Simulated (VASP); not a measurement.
# Which native defect does Gd3Sn7 form most easily?, part 5 of 7

Aim: formation energies of the vacancies and antisites of Gd3Sn7, in the two limits of its composition. The start is a cell from a database of measured crystal structures.

VASP 6.6.1, plane waves and PAW; the level of theory is named at each step.

Still holding for the runs below: The data set Gd_3 holds the 4f electrons frozen in the core, so no f bands or f moments appear.

So far, formation energy of the neutral defect (eV): step 7 (energies of this defect, 39 atoms, defect vacancy, element …) 0.918.

**8. The defect cell, 39 atoms, defect Gd vacancy**

This step: LDA, 4f electrons in the core; plane waves and PAW (Gd_3, Sn) (VASP 6.6.1).

System of this step: Gd11Sn28. The cell holds 39 atoms: 11 Gd and 28 Sn. Cell: a = 13.838 Å, b = 13.838 Å, c = 8.727 Å, α = 80.9°, β = 80.9°, γ = 138.7°. It derives from Gd3Sn7. Nearest the centre at fractional (0.189, 0.811, 0.250): Sn37 at 3.14 Å, Sn38 at 3.14 Å, Sn39 at 3.14 Å, Sn36 at 3.14 Å, Sn31 at 3.22 Å, Sn30 at 3.22 Å, Sn18 at 3.22 Å, Sn16 at 3.22 Å.

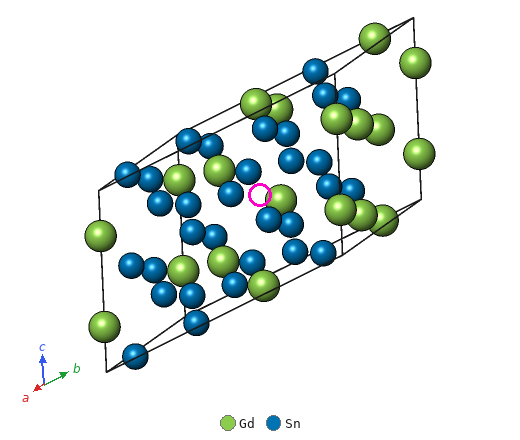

The cell of this step (gadolinium green, tin blue). A ring marks the centre wherever it is empty. Some periodic images of atoms are drawn too.

File INCAR:

```
SYSTEM = Gd11Sn28
PREC = Normal
ENCUT = 300
EDIFF = 1E-05
NELM = 120
ISMEAR = 1
SIGMA = 0.2
LREAL = Auto
ALGO = Fast
GGA = CA
NBANDS = 136
LASPH = .TRUE.
LORBIT = 11
LWAVE = .FALSE.
LCHARG = .TRUE.
KPAR = 4
NCORE = 2
IBRION = 2
NSW = 50
ISIF = 2
EDIFFG = -0.03
POTIM = 0.4
MAXMIX = 40
ISYM = 2
```

File POSCAR:

```
Gd11Sn28
1.0
    2.1818620484     12.9496022637      4.3639213665
    2.1818620484    -12.9496022637      4.3639213665
    8.7274481936      0.0000000000      0.0000000000
Gd Sn
11 28
Direct
    0.1886862800      0.8113137200      0.7500000000
    0.6886862800      0.3113137200      0.5000000000
    0.6886862800      0.3113137200      0.0000000000
    0.8113137200      0.1886862800      0.2500000000
    0.8113137200      0.1886862800      0.7500000000
    0.3113137200      0.6886862800      0.5000000000
    0.3113137200      0.6886862800      0.0000000000
    0.2500000000      0.2500000000      0.8750000000
    0.2500000000      0.2500000000      0.3750000000
    0.7500000000      0.7500000000      0.1250000000
    0.7500000000      0.7500000000      0.6250000000
    0.0000000000      0.0000000000      0.2500000000
    0.0000000000      0.0000000000      0.7500000000
    0.5000000000      0.5000000000      0.5000000000
    0.5000000000      0.5000000000      0.0000000000
    0.3470145500      0.1529854500      0.1250000000
    0.3470145500      0.1529854500      0.6250000000
    0.8470145500      0.6529854500      0.3750000000
    0.8470145500      0.6529854500      0.8750000000
    0.1529854500      0.3470145500      0.1250000000
    0.1529854500      0.3470145500      0.6250000000
    0.6529854500      0.8470145500      0.3750000000
    0.6529854500      0.8470145500      0.8750000000
    0.4029211000      0.5970789000      0.2500000000
    0.4029211000      0.5970789000      0.7500000000
    0.9029211000      0.0970789000      0.5000000000
    0.9029211000      0.0970789000      0.0000000000
    0.5970789000      0.4029211000      0.2500000000
    0.5970789000      0.4029211000      0.7500000000
    0.0970789000      0.9029211000      0.5000000000
    0.0970789000      0.9029211000      0.0000000000
    0.5384150500      0.9615849500      0.1250000000
    0.5384150500      0.9615849500      0.6250000000
    0.0384150500      0.4615849500      0.3750000000
    0.0384150500      0.4615849500      0.8750000000
    0.9615849500      0.5384150500      0.1250000000
    0.9615849500      0.5384150500      0.6250000000
    0.4615849500      0.0384150500      0.3750000000
    0.4615849500      0.0384150500      0.8750000000
```

File KPOINTS:

```
Automatic mesh
0
Gamma
3 3 3
0 0 0
```

The projector-augmented-wave data sets are Gd_3 and Sn (PBE family, release 64).

On the command line:

```bash
> mpirun -np 8 vasp_std
```

Output:

```text
[... set-up lines as in an earlier step ...]
 entering main loop
       N       E                     dE             d eps       ncg     rms          rms(c)
DAV:   1     0.781077255889E+03    0.78108E+03   -0.62446E+04  2808   0.850E+02
DAV:   2    -0.122923245855E+03   -0.90400E+03   -0.85884E+03  3176   0.236E+02
DAV:   3    -0.206011120815E+03   -0.83088E+02   -0.80139E+02  3544   0.541E+01
DAV:   4    -0.208962176153E+03   -0.29511E+01   -0.29072E+01  3344   0.104E+01
DAV:   5    -0.209074674812E+03   -0.11250E+00   -0.11218E+00  3800   0.183E+00    0.754E+01
RMM:   6    -0.206797427435E+03    0.22772E+01   -0.29689E+00  2740   0.207E+00    0.439E+01
RMM:   7    -0.206245490869E+03    0.55194E+00   -0.33747E+00  2830   0.249E+00    0.239E+00
RMM:   8    -0.206117284049E+03    0.12821E+00   -0.51401E-01  2824   0.126E+00    0.817E-01
RMM:   9    -0.206088614697E+03    0.28669E-01   -0.13424E-01  2882   0.667E-01    0.407E-01
RMM:  10    -0.206090915828E+03   -0.23011E-02   -0.31860E-02  3442   0.280E-01    0.306E-01
RMM:  11    -0.206090946433E+03   -0.30605E-04   -0.33195E-03  3201   0.101E-01    0.150E-01
RMM:  12    -0.206090949115E+03   -0.26820E-05   -0.96037E-04  2909   0.535E-02    0.653E-02
RMM:  13    -0.206090913435E+03    0.35681E-04   -0.26607E-04  3035   0.257E-02    0.316E-02
RMM:  14    -0.206090913471E+03   -0.35716E-07   -0.81027E-05  2524   0.120E-02
   1 F= -.20609091E+03 E0= -.20609234E+03  d E =-.206091E+03
 curvature:   0.00 expect dE= 0.000E+00 dE for cont linesearch  0.000E+00
 trial: gam= 0.00000 g(F)=  0.419E-01 g(S)=  0.000E+00 ort = 0.000E+00 (trialstep = 0.100E+01)
 search vector abs. value=  0.419E-01
 bond charge predicted
       N       E                     dE             d eps       ncg     rms          rms(c)
DAV:   1    -0.206123233413E+03   -0.32320E-01   -0.73299E-01  3208   0.192E+00    0.552E-01
RMM:   2    -0.206127696546E+03   -0.44631E-02   -0.51050E-02  3227   0.507E-01    0.280E-01
RMM:   3    -0.206128605788E+03   -0.90924E-03   -0.11693E-02  3627   0.247E-01    0.106E-01
RMM:   4    -0.206128736521E+03   -0.13073E-03   -0.16426E-03  3158   0.906E-02    0.921E-02
RMM:   5    -0.206128766479E+03   -0.29957E-04   -0.46873E-04  3652   0.442E-02    0.882E-02
RMM:   6    -0.206128773812E+03   -0.73336E-05   -0.78394E-05  2426   0.176E-02
   2 F= -.20612877E+03 E0= -.20613049E+03  d E =-.378603E-01
[... from here on, the cycles between the ionic steps are left out ...]
   3 F= -.20618522E+03 E0= -.20618742E+03  d E =-.943100E-01
   4 F= -.20615444E+03 E0= -.20615683E+03  d E =-.635233E-01
   5 F= -.20619633E+03 E0= -.20619870E+03  d E =-.105418E+00
   6 F= -.20621621E+03 E0= -.20621830E+03  d E =-.198787E-01
   7 F= -.20622994E+03 E0= -.20623158E+03  d E =-.336121E-01
   8 F= -.20623025E+03 E0= -.20623181E+03  d E =-.339184E-01
   9 F= -.20623626E+03 E0= -.20623773E+03  d E =-.600805E-02
  10 F= -.20623782E+03 E0= -.20623922E+03  d E =-.757356E-02
  11 F= -.20623784E+03 E0= -.20623925E+03  d E =-.759468E-02
 curvature:  -2.73 expect dE=-0.191E-02 dE for cont linesearch -0.548E-05
 trial: gam= 0.16726 g(F)=  0.700E-03 g(S)=  0.000E+00 ort = 0.958E-04 (trialstep = 0.281E+01)
 search vector abs. value=  0.860E-03
 bond charge predicted
       N       E                     dE             d eps       ncg     rms          rms(c)
DAV:   1    -0.206238526821E+03   -0.68406E-03   -0.10979E-01  2816   0.782E-01    0.228E-01
RMM:   2    -0.206239170631E+03   -0.64381E-03   -0.72922E-03  3224   0.204E-01    0.263E-01
RMM:   3    -0.206239297743E+03   -0.12711E-03   -0.16726E-03  3567   0.980E-02    0.328E-01
RMM:   4    -0.206239291961E+03    0.57816E-05   -0.25863E-04  3128   0.378E-02    0.235E-01
RMM:   5    -0.206239281943E+03    0.10018E-04   -0.79306E-05  2619   0.184E-02    0.192E-01
RMM:   6    -0.206239279336E+03    0.26071E-05   -0.44963E-05  2145   0.123E-02
  12 F= -.20623928E+03 E0= -.20624075E+03  d E =-.143519E-02
 trial-energy change:   -0.001435  1 .order   -0.001444   -0.002016   -0.000873
 step:   4.9609(harm=  4.9609)  dis= 0.00744  next Energy=  -206.239621 (dE=-0.178E-02)
 reached required accuracy - stopping structural energy minimisation
```

Wall time 14 min (8 MPI ranks of Intel Xeon Platinum 8259CL at 2.50GHz (Skylake/Cascade Lake), shared host); peak memory 3.2 GiB.

OUTCAR, selected parts (step 8):

```text
   NELECT =     211.0000    total number of electrons

 E-fermi :   5.2184

 k-point     1 :       0.0000    0.0000    0.0000
  band No.  band energies     occupation
    ...
    101       4.6277      2.00024
    102       4.7106      2.00194
    103       4.9612      2.06985
    104       5.0801      1.91402
    105       5.1204      1.72953
    106       5.3629      0.06531
    107       5.4596     -0.07080
    108       5.6979     -0.00362
    109       5.7451     -0.00125
    110       5.9309     -0.00001
    ...

  Total       -7.0349911     -1.5606886      0.0936453      0.0000000      0.0000000     -0.4523371
  in kB      -11.4267708     -2.5349898      0.1521058      0.0000000      0.0000000     -0.7347206
  external PRESSURE =      -4.6032183 kB  Pullay stress =       0.0000000 kB

 POSITION                                       TOTAL-FORCE (eV/Angst)
 -----------------------------------------------------------------------------------
      8.72745     -8.05838      4.36392        -0.000000     -0.003037     -0.000000
      6.54239      4.90118      4.34105         0.000863     -0.001918     -0.006340
     10.91251      4.90118      4.38680        -0.000863     -0.001918      0.006340
      4.36372      8.02645      4.36392         0.000000      0.007306     -0.000000
      8.72745      8.02384      4.36392        -0.000000      0.012708     -0.000000
      6.54622     -4.91398      4.36151        -0.002805     -0.003580      0.001246
     10.90868     -4.91398      4.36634         0.002805     -0.003580     -0.001246
      8.73501     -0.00566      2.17315         0.000165      0.007496      0.000291
      4.35521     -0.00321      2.17006        -0.001336      0.005116     -0.000600
      4.37224     -0.00321      6.55778         0.001336      0.005116      0.000600
      8.71988     -0.00566      6.55469        -0.000165      0.007496     -0.000291
      4.36372    -12.93737      4.36392        -0.000000     -0.008603     -0.000000
      8.72745    -12.85823      4.36392        -0.000000     -0.006648     -0.000000
      6.54556      0.03415      4.37245        -0.002925     -0.008117     -0.006818
      2.18189      0.03415      4.35539         0.002925     -0.008117      0.006818
      2.18451      2.59270      2.15625        -0.001045     -0.008041      0.012995
      6.54275      2.49857      2.18554         0.001140      0.002275     -0.003622
      6.54294      2.59270      6.57160         0.001045     -0.008041     -0.012995
     10.91215      2.49857      6.54231        -0.001140      0.002275      0.003622
      2.17907     -2.52863      2.18212        -0.001412      0.001086     -0.003109
      6.54654     -2.51575      2.16999         0.003723      0.010155     -0.007797
      6.54837     -2.52863      6.54573         0.001412      0.001086      0.003109
     10.90836     -2.51575      6.55785        -0.003723      0.010155      0.007797
      4.36372     -2.50190      4.36392        -0.000000      0.012413     -0.000000
[...]
-----------------------------------------------------------------------------------
    total drift:                               -0.000000     -0.047042     -0.000000

  FREE ENERGIE OF THE ION-ELECTRON SYSTEM (eV)
  ---------------------------------------------------
  free  energy   TOTEN  =      -206.2392793360 eV

  energy  without entropy=     -206.2437030749  energy(sigma->0) =     -206.24075392

[... 7 parts as in an earlier step ...]

[... 11 further parts left out ...]
```

The run keeps the 2 symmetry operations of its start, so it cannot find a distortion of lower symmetry.

The steps of the relaxation:

| step | energy less that of the first step (eV) | largest force (eV/Å) |
| --- | --- | --- |
| 1 | 0.0000 | 0.3638 |
| 2 | -0.0379 | 0.2987 |
| 3 | -0.0943 | 0.1710 |
| 4 | -0.0635 | 0.4339 |
| 5 | -0.1054 | 0.1853 |
| 6 | -0.1253 | 0.1186 |
| 7 | -0.1390 | 0.0916 |
| 8 | -0.1393 | 0.1004 |
| 9 | -0.1453 | 0.0554 |
| 10 | -0.1469 | 0.0463 |
| 11 | -0.1469 | 0.0459 |
| 12 | -0.1484 | 0.0278 |

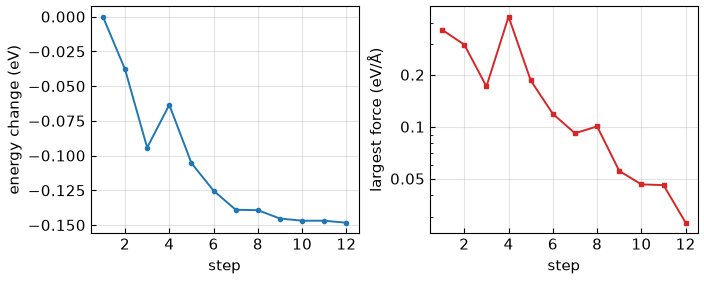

Energy and largest force along the relaxation.

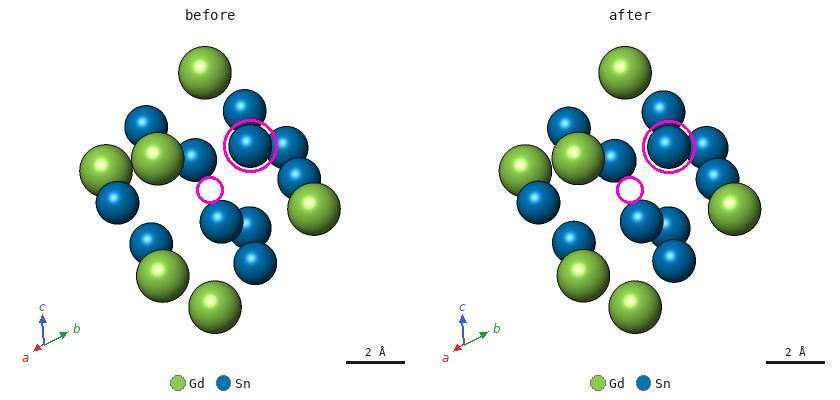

Before and after: the atoms that start within 5 Å of the centre. Sn38, which moves most, is ringed if it is among them. A ring with no atom in it marks the empty centre.

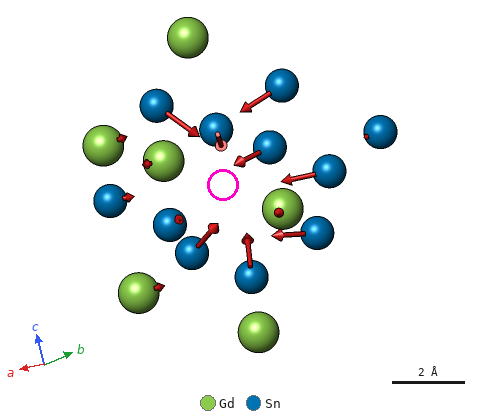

Displacements in the relaxation near the centre, exaggerated; the longest in the cell stands for 0.11 Å. A ring marks the centre wherever it is empty.

The atoms that moved most (Å):

| atom | dx | dy | dz | length |
| --- | --- | --- | --- | --- |
| Sn38 | -0.060 | -0.032 | -0.083 | 0.108 |
| Sn36 | 0.060 | -0.032 | 0.083 | 0.108 |
| Sn37 | -0.059 | -0.038 | 0.078 | 0.105 |
| Sn39 | 0.059 | -0.038 | -0.078 | 0.105 |
| Sn13 | 0.000 | 0.091 | 0.000 | 0.091 |
| Sn30 | -0.022 | 0.084 | -0.004 | 0.087 |
| Sn31 | 0.022 | 0.084 | 0.004 | 0.087 |
| Sn16 | 0.003 | 0.080 | -0.026 | 0.084 |

Final coordinates:

```xyz
39
Lattice="2.1819 12.9496 4.3639 2.1819 -12.9496 4.3639 8.7274 0.0000 0.0000" Properties=species:S:1:pos:R:3 pbc="T T T"
Gd    8.7274   -8.0584    4.3639
Gd    6.5424    4.9012    4.3410
Gd    2.1851    4.9012    4.3868
Gd    4.3637    8.0265    4.3639
Gd    8.7274    8.0238    4.3639
Gd    6.5462   -4.9140    4.3615
Gd    2.1812   -4.9140    4.3663
Gd    8.7350   -0.0057    2.1731
Gd    4.3552   -0.0032    2.1701
Gd    4.3722   -0.0032    6.5578
Gd    8.7199   -0.0057    6.5547
Sn    2.1819    0.0122    0.0000
Sn    6.5456    0.0914    0.0000
Sn    6.5456    0.0341    4.3725
Sn    2.1819    0.0341    4.3554
Sn    2.1845    2.5927    2.1562
Sn    6.5427    2.4986    2.1855
Sn    6.5429    2.5927    6.5716
Sn   10.9121    2.4986    6.5423
Sn    2.1791   -2.5286    2.1821
Sn    6.5465   -2.5157    2.1700
Sn    6.5484   -2.5286    6.5457
Sn   10.9084   -2.5157    6.5579
Sn    4.3637   -2.5019    4.3639
Sn    8.7274   -2.5110    4.3639
Sn    6.5488   10.4170    4.3645
Sn    2.1787   10.4170    4.3634
Sn    4.3637    2.5124    4.3639
Sn    8.7274    2.5133    4.3639
Sn    6.5233  -10.3515    4.3600
Sn    2.2042  -10.3515    4.3679
Sn    4.3625   -5.5029    6.5281
Sn    8.7297   -5.5340    6.5519
Sn    4.3650   -5.5029    2.1997
Sn    8.7252   -5.5340    2.1760
Sn    4.4241    5.4478    6.6292
Sn    8.6684    5.4415    6.6238
Sn    4.3034    5.4478    2.0986
Sn    8.7864    5.4415    2.1040
```

Numbers from this step:

* electronic cycles: 89
* electrons: 211
* free energy (TOTEN): -206.2393 eV
* energy at zero smearing: -206.2408 eV
* Fermi energy: 5.218 eV

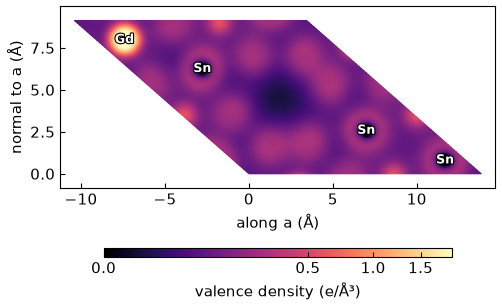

Valence density in the ab plane at fractional z = 0.250, through the centre, with atoms of Gd and Sn within 0.45 Å of it. It is the smooth field of the valence electrons, not physical close to the nuclei. The colour scale is stretched toward low values.

The run ended after 12 ionic steps, 0.148 eV below its first step, once the forces on the free atoms met EDIFFG = -0.03.

The 10 first neighbours (Sn) lie 3.22 Å from the site on average (3.14 to 3.38) in the perfect crystal and 3.14 Å on average after the relaxation (-2.4 %, spread from 3.04 to 3.35 Å).

**9. This defect's formation energies, 39 atoms, defect vacancy, element Gd**

This step: point defect, LDA; plane waves and PAW (VASP 6.6.1).

No new run; the numbers come from the runs before.

Numbers from this step:

```
formation energy of the neutral defect : 3.283 eV
```

Formation energy:

| formation energy (eV) | largest move (Å) |
| --- | --- |
| 3.283 | 0.1078 |

The formation energy is the energy of the relaxed defect cell less that of the perfect cell, with each removed atom booked to its reference and each added atom taken from it.

References, in eV an atom: Gd -5.271 (crystal P6_3/mmc) and Sn -4.493 (crystal I4_1/amd). They were run at the supercell's cutoff and functional, without U, and count each element from its own phase.

(Part 5 of 7 ends here.)

[Lines on the potential files, build, host, timing and source positions are cut from VASP's logs without a mark.]

[Logs are printed without paths, hosts, clocks, repeated set-up lines and the standing remarks that a program may print on its own settings, such as how far it seeks lower states.]

[Hosts, paths, dates, database ids (printed as entryN), source tags and the programs' standing remarks are cut or masked in the printed files.]

[Runs that stopped without an error message from VASP are left out.]

[In band tables of VASP the shares of atoms and orbitals are scaled to a sum of 1 inside the atoms' spheres.]
